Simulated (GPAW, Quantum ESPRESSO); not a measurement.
# F K-edge XANES of KF (Pm-3m)

What does one-electron theory with a core hole give for the F K edge of KF (Pm-3m)?

Calculated with GPAW 26.7.0; X-ray absorption from dipole matrix elements to empty bands, plane-wave PAW LDA.

## 1. The structure

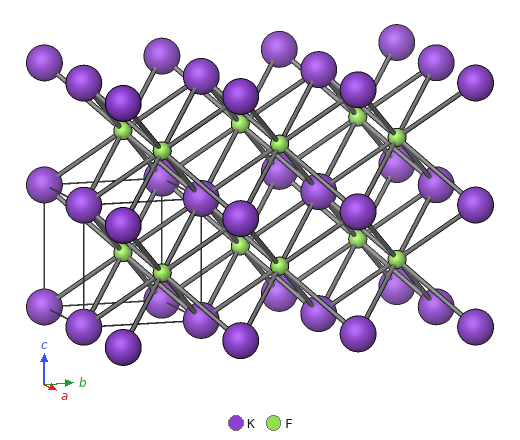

The cell as given, slightly off an axis (potassium purple, fluorine green). 2×3×2 cells are drawn. Some periodic images of atoms are drawn too.

Structure file:

```xyz
2
Lattice="3.2590 0.0000 0.0000 0.0000 3.2590 0.0000 0.0000 0.0000 3.2590" Properties=species:S:1:pos:R:3 pbc="T T T"
K     0.0000    0.0000    0.0000
F     1.6295    1.6295    1.6295
```

## 2. The field without a hole

A plain self-consistent run shows whether there is a gap, which decides the set-up of the core-hole run.

Input file scf.py:

```python
import numpy as np
from ase import Atoms
from ase.parallel import parprint, paropen
from gpaw import GPAW, PW, FermiDirac, Mixer, MixerDif, setup_paths
from gpaw.test import gen
setup_paths.insert(0, '.')
gen('F', name='nch1s', xcname='LDA', corehole=(1, 0, 0), write_xml=True)
from gpaw.mpi import world
world.barrier()

atoms = Atoms('KF',
    cell=[[3.258955, 0, 0],
     [0, 3.258955, 0],
     [0, 0, 3.258955]],
    scaled_positions=[[0, 0, 0],
     [0.5, 0.5, 0.5]],
    pbc=True)
atoms.calc = calc = GPAW(legacy_gpaw=True, mode=PW(500, force_complex_dtype=True), xc='LDA', setups={1: 'nch1s'},
    kpts={'size': (8, 8, 8), 'gamma': True}, occupations=FermiDirac(0.05),
    charge=0, mixer=Mixer(0.1, 5, 50), maxiter=150,
    convergence={'density': 0.0001, 'eigenstates': 1e-6}, txt='scf.txt')
energy = atoms.get_potential_energy() + calc.get_reference_energy()
ef = calc.get_fermi_level()
out = dict(energy=energy, fermi=ef, forces=atoms.get_forces().tolist())
parprint(f'all-electron energy {energy:.4f} eV, Fermi level {ef:.4f} eV')
ev = np.array([[calc.get_eigenvalues(k, s) for k in range(len(calc.get_ibz_k_points()))] for s in range(calc.get_number_of_spins())])
out['homo'], out['lumo'], out['counts'] = ev[ev < ef].max(), ev[ev > ef].min(), sorted(set((ev < ef).sum((0, 2)).tolist()))
out['filled'] = (ev[:, 0] < ef).sum(1).tolist()
import json
with paropen('out.json', 'w') as f:
    json.dump(out, f)
```

The run is started by

```console
$ OMP_NUM_THREADS=1 mpirun -n 4 gpaw python scf.py
```

Numbers of over 12 decimals in the logs are rounded to 6 here.

What it wrote:

```text
Input parameters:
  convergence: {density: 0.0001,
                eigenstates: 1e-06}
  kpts: {gamma: True,
         size: (8, 8, 8)}
  maxiter: 150
  mixer: {backend: pulay,
          beta: 0.1,
          method: separate,
          nmaxold: 5,
          weight: 50}
  mode: {ecut: 500.0,
         force_complex_dtype: True,
         name: pw}
  occupations: {fixmagmom: False,
                name: fermi-dirac,
                width: 0.05}
  setups: {1: nch1s}

Initialize ...

[... PAW data sets ...]

Reference energy: -19039.628774  # eV

Spin-paired calculation

[... convergence settings ...]
Symmetries present (total): 48
  [... symmetry matrices ...]

512 k-points: 8 x 8 x 8 Monkhorst-Pack grid + [1/16,1/16,1/16]
35 k-points in the irreducible part of the Brillouin zone
       k-points in crystal coordinates                weights
   0:     0.00000000    0.00000000    0.00000000          1/512
   1:     0.12500000    0.00000000    0.00000000          6/512
   2:     0.12500000    0.12500000    0.00000000         12/512
   3:     0.12500000    0.12500000    0.12500000          8/512
   4:     0.25000000    0.00000000    0.00000000          6/512
   5:     0.25000000    0.12500000    0.00000000         24/512
   6:     0.25000000    0.12500000    0.12500000         24/512
   7:     0.25000000    0.25000000    0.00000000         12/512
   8:     0.25000000    0.25000000    0.12500000         24/512
   9:     0.25000000    0.25000000    0.25000000          8/512
          ...
  34:     0.50000000    0.50000000    0.50000000          1/512

Wave functions: Plane wave expansion
  Cutoff energy: 500.000 eV
  Number of coefficients (min, max): 868, 912
  Pulay-stress correction: 0.000000 eV/Ang^3 (de/decut=0.000000)
  Using FFTW library
  Wavefunction extrapolation:
    Improved wavefunction reuse through dual PAW basis

Occupation numbers: Fermi-Dirac:
  width: 0.0500  # eV

Eigensolver
   Davidson(niter=2)

Densities:
  Coarse grid: 18*18*18 grid
  Fine grid: 36*36*36 grid
  Total Charge: 0.000000

Density mixing:
  Method: separate
  Backend: pulay
  Linear mixing parameter: 0.1
  old densities: 5
  Width of damping distribution: 1.1
  Damping of long wavelength oscillations: 50

[... Hamiltonian set-up ...]
Number of atoms: 2
Number of atomic orbitals: 9
Number of bands in calculation: 9
Number of valence electrons: 16
Bands to converge: occupied

... initialized

Initializing position-dependent things.

Density initialized from atomic densities
Creating initial wave functions:
  9 bands from LCAO basis set

Positions:
   0 K      0.000000    0.000000    0.000000    ( 0.0000,  0.0000,  0.0000)
   1 F      1.629477    1.629477    1.629477    ( 0.0000,  0.0000,  0.0000)

Unit cell:
           periodic     x           y           z      points  spacing
  1. axis:    yes    3.258955    0.000000    0.000000    18     0.1811
  2. axis:    yes    0.000000    3.258955    0.000000    18     0.1811
  3. axis:    yes    0.000000    0.000000    3.258955    18     0.1811

  Lengths:   3.258955   3.258955   3.258955
  Angles:   90.000000  90.000000  90.000000

Effective grid spacing dv^(1/3) = 0.1811

iter:   1    -9.617687
iter:   2    -9.312808   -1.03  -1.30
iter:   3    -8.981478   -0.66  -1.37
iter:   4    -8.934205   -1.38  -1.50
iter:   5    -8.925331   -1.99  -1.68
iter:   6    -8.969886   -1.18  -2.27
iter:   7    -8.926124   -2.39  -1.98
iter:   8    -8.922014   -2.83  -2.28
iter:   9    -8.927154c  -3.21  -2.44
iter:  10    -8.926160c  -5.19  -2.31
iter:  11    -8.934460   -1.38  -2.32
iter:  12    -8.933156   -2.71  -2.27
iter:  13    -8.929722c  -4.11  -2.25
iter:  14    -8.923631   -2.98  -2.30
iter:  15    -8.919136   -2.42  -2.47
iter:  16    -8.920658c  -2.32  -3.05
iter:  17    -8.919308c  -3.87  -2.69
iter:  18    -8.919127c  -3.44  -3.08
iter:  19    -8.919116c  -5.42  -3.69
iter:  20    -8.919114c  -6.15c -3.94
iter:  21    -8.919114c  -6.05c -4.13c

Converged after 21 iterations.

Dipole moment: (-0.000000, -0.000000, -0.000000) |e|*Ang

Energy contributions relative to reference atoms: (reference = -19039.628774)

Kinetic:         +1.410464
Potential:       -0.670808
External:        +0.000000
XC:              -9.210249
Entropy (-ST):   -0.000000
Local:           -0.448521
SIC:             +0.000000
--------------------------
Free energy:     -8.919114
Extrapolated:    -8.919114

Showing only first 2 kpts
 Kpt  Band  Eigenvalues  Occupancy
  0     6      0.16958    2.00000
  0     7      0.16958    2.00000
  0     8      6.13961    0.00000

  1     6      0.15459    2.00000
  1     7      0.15459    2.00000
  1     8      6.56167    0.00000

Fermi level: 2.03816

Gap: 5.913 eV
Transition (v -> c):
  (s=0, k=30, n=7, [0.50, 0.50, 0.00]) -> (s=0, k=0, n=8, [0.00, 0.00, 0.00])
Direct/indirect transitions are different
Direct gap: 5.970 eV
Transition at: (s=0, k=0, n=7, [0.00, 0.00, 0.00])

Forces in eV/Ang:
  0 K     0.00000   -0.00000    0.00000
  1 F     0.00000    0.00000    0.00000
Scalar-relativistic atomic LDA calculation for F (Fluorine, Z=9)
Core hole in 1s state (1s occupation: 2.0)
300 radial gridpoints.
|------------------------------------------------|
|------------------------------------------------|
[... the atom generator's iteration count ...]

Energy contributions:
-------------------------
Kinetic:      +98.924702
XC:            -9.628727
Potential:   -188.480882
-------------------------
Total:        -99.184907

state      eigenvalue         ekin         rmax
-----------------------------------------------
1s^2.0 :   -24.213779    36.855229        0.115
2s^2.0 :    -1.089490     4.159703        0.767
2p^5.0 :    -0.415007     3.378968        0.703
-----------------------------------------------
(units: Bohr and Hartree)

Generating PAW setup
Kinetic energy of the core from tauc = 73.784289
Cutoffs:
rc(s)=1.200
rc(p)=1.200
rc(d)=1.200
rc(vbar)=1.080
rc(comp)=1.200
rc(nct)=1.200

Kinetic energy of the core states: 73.710458
Charge: 0.0
Core electrons: 2.0
Valence electrons: 7.0
Pseudo-core charge: 0.000387
Shape function alpha=6.944
Pseudo-electron charge 6.013308
state    eigenvalue         norm
--------------------------------
2s(2) :    -1.089490     1.062936
*s    :    -0.089490
2p(5) :    -0.415007     0.777410
*p    :     0.584993
*d    :     0.000000
--------------------------------

Diagonalizing with gridspacing h=0.050

state   all-electron     PAW
-------------------------------
2s:      -1.089490    -1.091166
2p:      -0.415007    -0.417133
*d:                    0.051257
*f:                    0.077758
-------------------------------
all-electron energy -19048.5479 eV, Fermi level 2.0382 eV
```

It took 4.1 s on 4 MPI ranks of Arm Neoverse V2, shared host; peak memory 0.16 GiB.

The mesh shows a gap of 5.91 eV, so the hole is first treated in a charged cell, without the excited electron.

## 3. Spectrum without a core hole, F atom 2

This cheap baseline ignores the attraction of the hole: it shows the absorber's empty states as they are in the ground state. The data set with a hole of occupation 0 only carries the core orbital.

The absorber has 8 K at 2.82 Å (cubic, site symmetry m-3m).

Input file xas.py:

```python
import numpy as np
from ase import Atoms
from ase.parallel import parprint, paropen
from gpaw import GPAW, PW, FermiDirac, Mixer, MixerDif, setup_paths
from gpaw.test import gen
setup_paths.insert(0, '.')
gen('F', name='nch1s', xcname='LDA', corehole=(1, 0, 0), write_xml=True)
from gpaw.mpi import world
world.barrier()

atoms = Atoms('KF',
    cell=[[3.258955, 0, 0],
     [0, 3.258955, 0],
     [0, 0, 3.258955]],
    scaled_positions=[[0, 0, 0],
     [0.5, 0.5, 0.5]],
    pbc=True)
atoms.calc = calc = GPAW(legacy_gpaw=True, mode=PW(500, force_complex_dtype=True), xc='LDA', setups={1: 'nch1s'},
    kpts={'size': (8, 8, 8), 'gamma': True}, occupations=FermiDirac(0.02),
    charge=0, mixer=Mixer(0.1, 5, 50), maxiter=150,
    convergence={'density': 0.0001, 'eigenstates': 1e-6}, txt='scf.txt')
energy = atoms.get_potential_energy() + calc.get_reference_energy()
ef = calc.get_fermi_level()
out = dict(energy=energy, fermi=ef, forces=atoms.get_forces().tolist())
parprint(f'all-electron energy {energy:.4f} eV, Fermi level {ef:.4f} eV')
ev = np.array([[calc.get_eigenvalues(k, s) for k in range(len(calc.get_ibz_k_points()))] for s in range(calc.get_number_of_spins())])
out['homo'], out['lumo'], out['counts'] = ev[ev < ef].max(), ev[ev > ef].min(), sorted(set((ev < ef).sum((0, 2)).tolist()))
out['filled'] = (ev[:, 0] < ef).sum(1).tolist()

from ase.units import Ha
from gpaw.xas import dipole_matrix_elements
nb = int(calc.get_number_of_electrons() / 2) + 24
top = nb
nscf = calc.fixed_density(kpts={'size': (7, 7, 7), 'gamma': True},
    convergence={'eigenstates': 1.0}, txt='nscf.txt')
nscf.diagonalize_full_hamiltonian(nbands=nb)
cell = atoms.cell.array
ops = [cell.T @ U.T @ np.linalg.inv(cell.T) for U in nscf.wfs.kd.symmetry.op_scc]
filled = [8]  # bands filled in the ground state, by spin
E = np.arange(-25, 34, 0.1)
fwhm = np.interp(E, [4, 25], [0.9, 3.5])
Y, X, zero, highest = 0, 0, 1e9, 1e9
for spin in range(nscf.get_number_of_spins()):
    wfs = nscf.wfs
    A = dipole_matrix_elements(wfs.setups[1])
    eps = np.zeros((wfs.kd.nibzkpts, nb))
    d = np.zeros((3, A.shape[1], wfs.kd.nibzkpts, nb), complex)
    for kpt in wfs.kpt_u:
        if kpt.s == spin and 1 in kpt.P_ani:
            eps[kpt.k] = kpt.eps_n * Ha
            d[:, :, kpt.k] = (kpt.weight * wfs.nspins / 2) ** 0.5 * np.inner(A, kpt.P_ani[1])
    world.sum(eps)
    world.sum(d)
    T = np.einsum('amkn,bmkn->abkn', d, d.conj()).real
    T = sum(np.einsum('ai,ijkn,bj->abkn', R, T, R) for R in ops) / len(ops)
    empty = np.ones_like(eps, bool) & (np.arange(nb) >= filled[spin])
    zero, highest = min(zero, eps[empty].min()), min(highest, eps[:, top - 1].min())
    lines = [(eps, T, empty)] if spin == 0 else lines + [(eps, T, empty)]
for eps, T, empty in lines:
    f = np.einsum('aakn->akn', T).reshape(3, -1)
    x = eps.ravel() - zero
    w = np.interp(x, E, fwhm) / 2.35482
    g = np.exp(-0.5 * ((E[:, None] - x) / w) ** 2) / (w * (2 * np.pi) ** 0.5)
    Y = Y + (f * empty.ravel()) @ g.T
    X = X + (f * ~empty.ravel()) @ g.T
out.update(E=E.round(2).tolist(), xas=Y.tolist(), xes=X.tolist(), zero=zero, valid=highest - zero, nk=len(eps), nb=nb)
for i in range(0, len(E), 10):
    parprint(f'{E[i]:7.2f}', *(f'{v:10.3e}' for v in Y[:, i]))
import json
with paropen('out.json', 'w') as f:
    json.dump(out, f)
```

The run is started by

```console
$ OMP_NUM_THREADS=1 mpirun -n 4 gpaw python xas.py
```

What it wrote:

```text
Input parameters:
  convergence: {density: 0.0001,
                eigenstates: 1e-06}
  kpts: {gamma: True,
         size: (8, 8, 8)}
  maxiter: 150
  mixer: {backend: pulay,
          beta: 0.1,
          method: separate,
          nmaxold: 5,
          weight: 50}
  mode: {ecut: 500.0,
         force_complex_dtype: True,
         name: pw}
  occupations: {fixmagmom: False,
                name: fermi-dirac,
[...]
*p    :     0.584993
*d    :     0.000000
--------------------------------

Diagonalizing with gridspacing h=0.050

state   all-electron     PAW
-------------------------------
2s:      -1.089490    -1.091166
2p:      -0.415007    -0.417133
*d:                    0.051257
*f:                    0.077758
-------------------------------
all-electron energy -19048.5479 eV, Fermi level 2.0382 eV
[...]
32.00  2.493e-05  2.493e-05  2.493e-05
  33.00  2.553e-05  2.553e-05  2.553e-05
[key lines of the parts left out:]
Converged after 21 iterations.
Dipole moment: (-0.000000, -0.000000, -0.000000) |e|*Ang
Free energy:     -8.919114
Fermi level: 2.03816
```

Wall time 13 s (4 MPI ranks); peak memory 0.25 GiB; 52 s of CPU time.

The F K spectrum, F atom 2, no core hole (energy from the lowest empty level; intensity scaled to a mean of 1 over the first 20 eV):

| E (eV) | intensity |
| --- | --- |
| -2.0 | 0.00 |
| -0.5 | 0.00 |
| 1.0 | 0.13 |
| 2.5 | 1.00 |
| 4.0 | 1.89 |
| 5.5 | 2.86 |
| 7.0 | 1.80 |
| 8.5 | 0.30 |
| 10.0 | 0.57 |
| 11.5 | 0.76 |
| 13.0 | 0.75 |
| 14.5 | 0.72 |
| 16.0 | 0.72 |
| 17.5 | 0.64 |
| 19.0 | 0.80 |
| 20.5 | 1.46 |
| 22.0 | 1.82 |
| 23.5 | 1.28 |
| 25.0 | 0.91 |
| 26.5 | 0.91 |
| 28.0 | 0.79 |
| 29.5 | 0.60 |
| 31.0 | 0.55 |

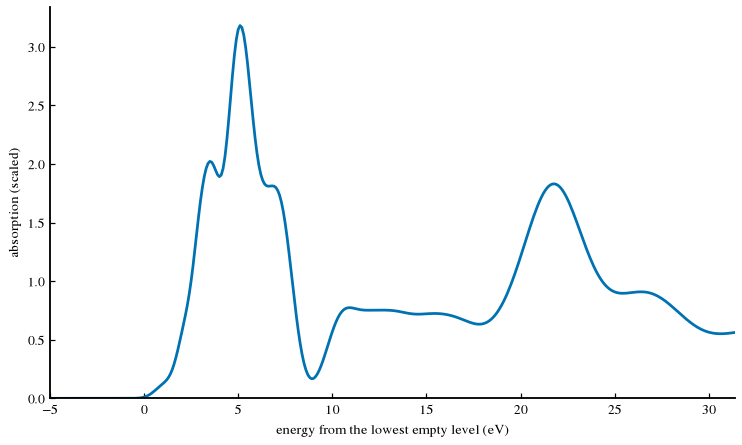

The F K edge, F atom 2, no core hole: main maxima at 3.5, 5.1 and 21.8 eV.

Main maxima below 24 eV (height): 3.5 eV (2.02), 5.1 eV (3.18), 10.9 eV (0.77) and 21.8 eV (1.83). A K edge sees empty p states on the absorber.

The same matrix elements for filled bands give the F K emission of F atom 2 (ground-state approximation; energy from the lowest empty level, largest value 1):

```csv
E (eV),emission
-24.0,0.00
-22.5,0.00
-21.0,0.00
-19.5,0.00
-18.0,0.00
-16.5,0.00
-15.0,0.00
-13.5,0.00
-12.0,0.00
-10.5,0.00
-9.0,0.00
-7.5,0.10
-6.0,0.76
-4.5,0.00
-3.0,0.00
-1.5,0.00
0.0,0.00
1.5,0.00
3.0,0.00
```

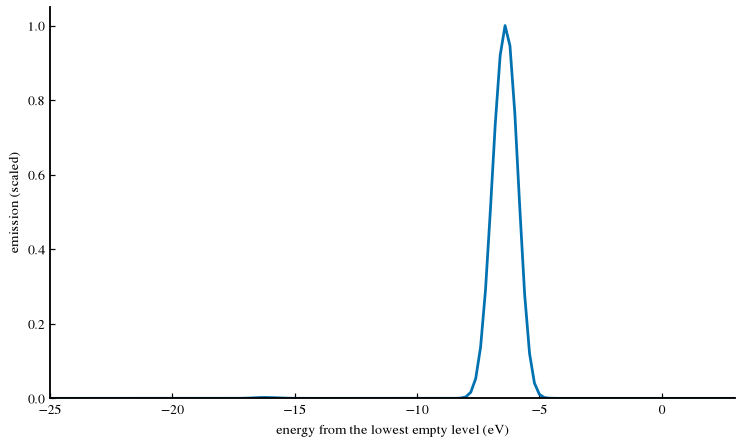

X-ray emission from the filled bands.

Emission maxima: -6.4 eV (1.00).

## 4. Reference energy of the supercell

The photon energy needs a difference of total energies, so the cell and mesh of the coming hole run are first run without a hole.

Edit scf.py of step 2 so:

```diff
@@ -10,11 +10,17 @@
 
-atoms = Atoms('KF',
-    cell=[[3.258955, 0, 0],
-     [0, 3.258955, 0],
-     [0, 0, 3.258955]],
+atoms = Atoms('K4F4',
+    cell=[[3.258955, 3.258955, 3.258955],
+     [-3.258955, 3.258955, -3.258955],
+     [-3.258955, -3.258955, 3.258955]],
     scaled_positions=[[0, 0, 0],
-     [0.5, 0.5, 0.5]],
+     [0, 0.5, 0.5],
+     [0.5, 0, 0.5],
+     [0.5, 0.5, 0],
+     [0.5, 0, 0],
+     [0.5, 0.5, 0.5],
+     [0, 0, 0.5],
+     [0, 0.5, 0]],
     pbc=True)
-atoms.calc = calc = GPAW(legacy_gpaw=True, mode=PW(500, force_complex_dtype=True), xc='LDA', setups={1: 'nch1s'},
-    kpts={'size': (8, 8, 8), 'gamma': True}, occupations=FermiDirac(0.05),
+atoms.calc = calc = GPAW(legacy_gpaw=True, mode=PW(500, force_complex_dtype=True), xc='LDA', setups={4: 'nch1s'},
+    kpts={'size': (4, 4, 4), 'gamma': True}, occupations=FermiDirac(0.02),
     charge=0, mixer=Mixer(0.1, 5, 50), maxiter=150,
```

The run is started by

```console
$ OMP_NUM_THREADS=1 mpirun -n 4 gpaw python scf.py
```

What it wrote:

```text
Input parameters:
  convergence: {density: 0.0001,
                eigenstates: 1e-06}
  kpts: {gamma: True,
         size: (4, 4, 4)}
  maxiter: 150
  mixer: {backend: pulay,
          beta: 0.1,
          method: separate,
          nmaxold: 5,
          weight: 50}
  mode: {ecut: 500.0,
         force_complex_dtype: True,
         name: pw}
  occupations: {fixmagmom: False,
                name: fermi-dirac,
[...]
--------------------------------
2s(2) :    -1.089490     1.062936
*s    :    -0.089490
2p(5) :    -0.415007     0.777410
*p    :     0.584993
*d    :     0.000000
--------------------------------

Diagonalizing with gridspacing h=0.050

state   all-electron     PAW
-------------------------------
2s:      -1.089490    -1.091166
2p:      -0.415007    -0.417133
*d:                    0.051257
*f:                    0.077758
-------------------------------
all-electron energy -76194.1927 eV, Fermi level 2.0387 eV
[key lines of the parts left out:]
Converged after 28 iterations.
Dipole moment: (0.000000, -0.000000, -0.000000) |e|*Ang
Free energy:    -35.677567
Fermi level: 2.03875
```

Wall time 21 s (4 MPI ranks); peak memory 0.22 GiB.

Reference energy: -76194.193 eV with the cores included.

(Continued in part 2 of 2.)

[Banner, clock and machine lines of the logs are left out without a mark of their own.]

[Logs are printed without paths, hosts, clocks, repeated set-up lines and the standing remarks that a program may print on its own settings, such as how far it seeks lower states.]

[Hosts, paths, dates, database ids (printed as entryN), source tags and the programs' standing remarks are cut or masked in the printed files.]

[Lists of maxima count a maximum above −3 eV only where it reaches 4 % of the highest in the window and stands out from its surroundings by 2 % of it (1.5 % where it reaches 55 %); shoulders and weaker maxima are passed over, and of the rest the first, up to two pre-edge ones and the few strongest are named.]

[This study's Quantum ESPRESSO runs used version 7.5.]
